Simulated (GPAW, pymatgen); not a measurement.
# Which functional gets the lattice constants of CsPbCl₃ right?

CsPbCl₃ (space group Pm3̄m, No. 221), a = 5.605 Å, as measured (Journal of Physics C 14, 1713 (1981)). The cell and the atoms were relaxed at zero pressure with three functionals in GPAW.

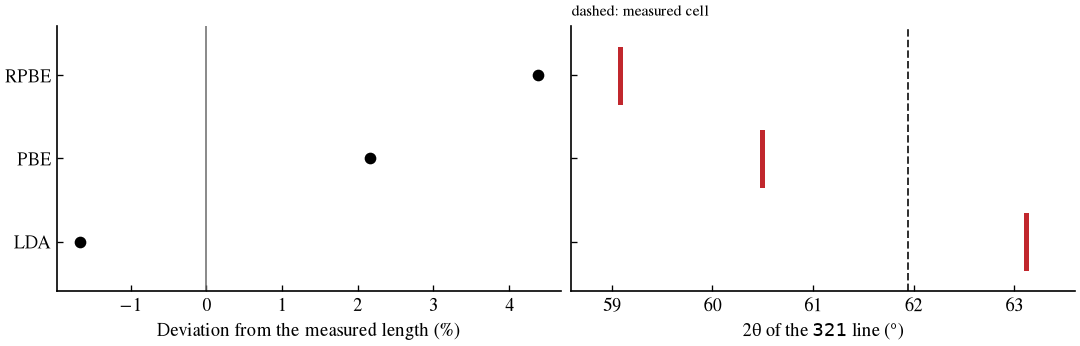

The volume deviates by −4.9 % with LDA, the smallest cell, to +13.7 % with RPBE, the largest. In a powder pattern that matters: with Cu Kα radiation (1.5418 Å) the (321) line stands at 61.95° for the measured cell and between 59.08° and 63.12° for the computed ones, a smaller cell giving the larger angle. The computed cells leave out thermal expansion and zero-point motion, which usually make a real cell slightly larger; the temperature of the measurement isn't recorded.

```
functional  a (Å)  volume (%)
  measured  5.605            
       LDA  5.511        −4.9
       PBE  5.726        +6.6
      RPBE  5.850       +13.7
```

Measured cost of the runs behind these results (CsPbCl3), on shared hosts:

| program | run | level | atoms | k-mesh | cutoff | hardware | wall time |
| --- | --- | --- | --- | --- | --- | --- | --- |
| pymatgen | X-ray powder pattern | – | – | – | – | 4 threads of Arm Neoverse V2 | 1.6 s |
| GPAW | relaxation | LDA | 5 | 5×5×5 | 700 eV | 4 MPI ranks of Arm Neoverse V2 | 37 s |
| GPAW | relaxation | PBE | 5 | 5×5×5 | 700 eV | 4 MPI ranks of Arm Neoverse V2 | 40 s |
| GPAW | relaxation | RPBE | 5 | 5×5×5 | 700 eV | 4 MPI ranks of Arm Neoverse V2 | 51 s |
